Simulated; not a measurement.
# Density of states of 1T-ZrS₂ monolayer

1T-ZrS₂ monolayer, with a = 3.630 Å in the plane. A PBEsol calculation by the program (a plane-wave cutoff of 420 eV and 12 × 12 × 1 k-points). The curves are smoothed (Gaussian, σ = 0.12 eV). Zero is the top of the valence band.

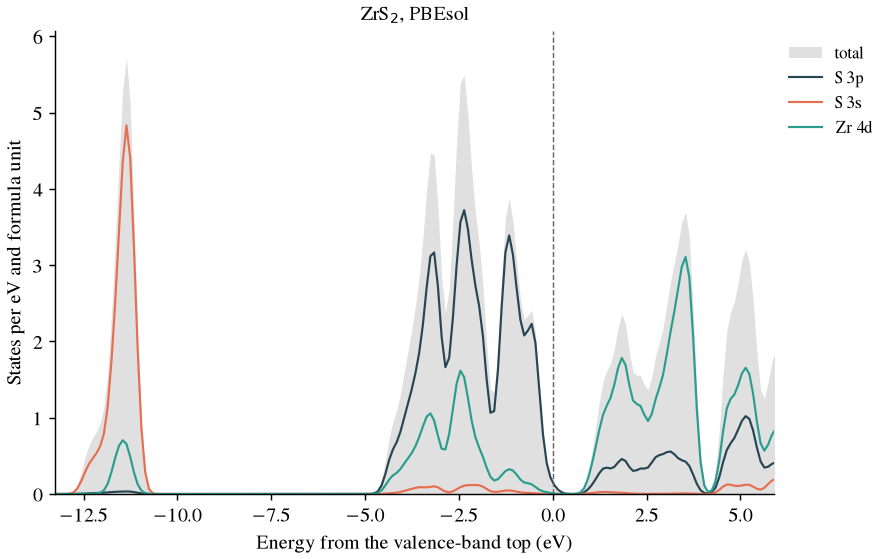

## Read from the plot

1. Which shell gives the states between −12.7 and −11.0 eV, and how many electrons per formula unit do they hold?
2. What are the highest filled states made of?
3. Read off the gap.
4. What are the lowest empty states made of?

## Answers

1. Mostly S 3s (80 %); 4 electrons.
2. Nearly all S 3p (92 %), counted over the uppermost 1 eV.
3. About 1.0 eV.
4. Mainly Zr 4d (74 %) with S 3p (20 %), counted over 1.5 eV from the edge.

PBEsol as a rule gives too small a gap.

Run time: 17 s on 4 threads of AMD EPYC (Zen 3), shared host (SCF, states at listed k-points and DOS, PBEsol, ZrS2, 3 atoms, k-mesh 12×12×1, cutoff 420 eV).
